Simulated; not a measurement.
# Infrared lines of NaCrO₂

NaCrO₂ (space group R3̄m, No. 166), a = 2.963 Å and c = 15.517 Å. The modes were computed with LDA+U by linear response, at the computed lattice constants. Each line is drawn with a width of 12 cm⁻¹, chosen for the plot; the lines are those of transverse modes, and the longitudinal ones of polar modes lie higher.

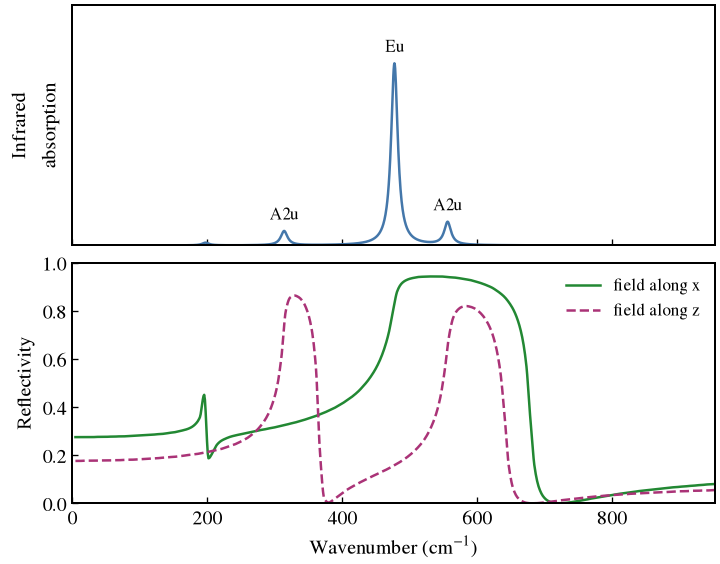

The primitive cell has four atoms, so there are 9 optical modes at the zone centre; they fall on six frequencies. In the infrared spectrum the Eu mode at 477.8 cm⁻¹ stands out. With the field along x more than 80 % of the light is reflected from about 475 to 655 cm⁻¹: the reststrahlen band. The reflectivity treats each mode as an oscillator whose damping is assumed to be 2 % of its frequency.

```
frequency (cm⁻¹)  modes  symmetry  infrared (strongest = 100)
           197.8      2        Eu                         1.5
           314.3      1       A2u                         7.9
           465.6      2        Eg                           0
           477.8      2        Eu                         100
           556.6      1       A2u                          12
           564.3      1       A1g                           0
```

The run is spin-polarised and ferromagnetic; other magnetic orders weren't compared here.

Run time: 1.7 min on 2 threads of AMD EPYC 9B45 (Zen 5), shared host (DFPT phonons, LDA+U, spin-polarised, NaCrO2, 4 atoms, k-mesh 9×9×9, cutoff 420 eV).
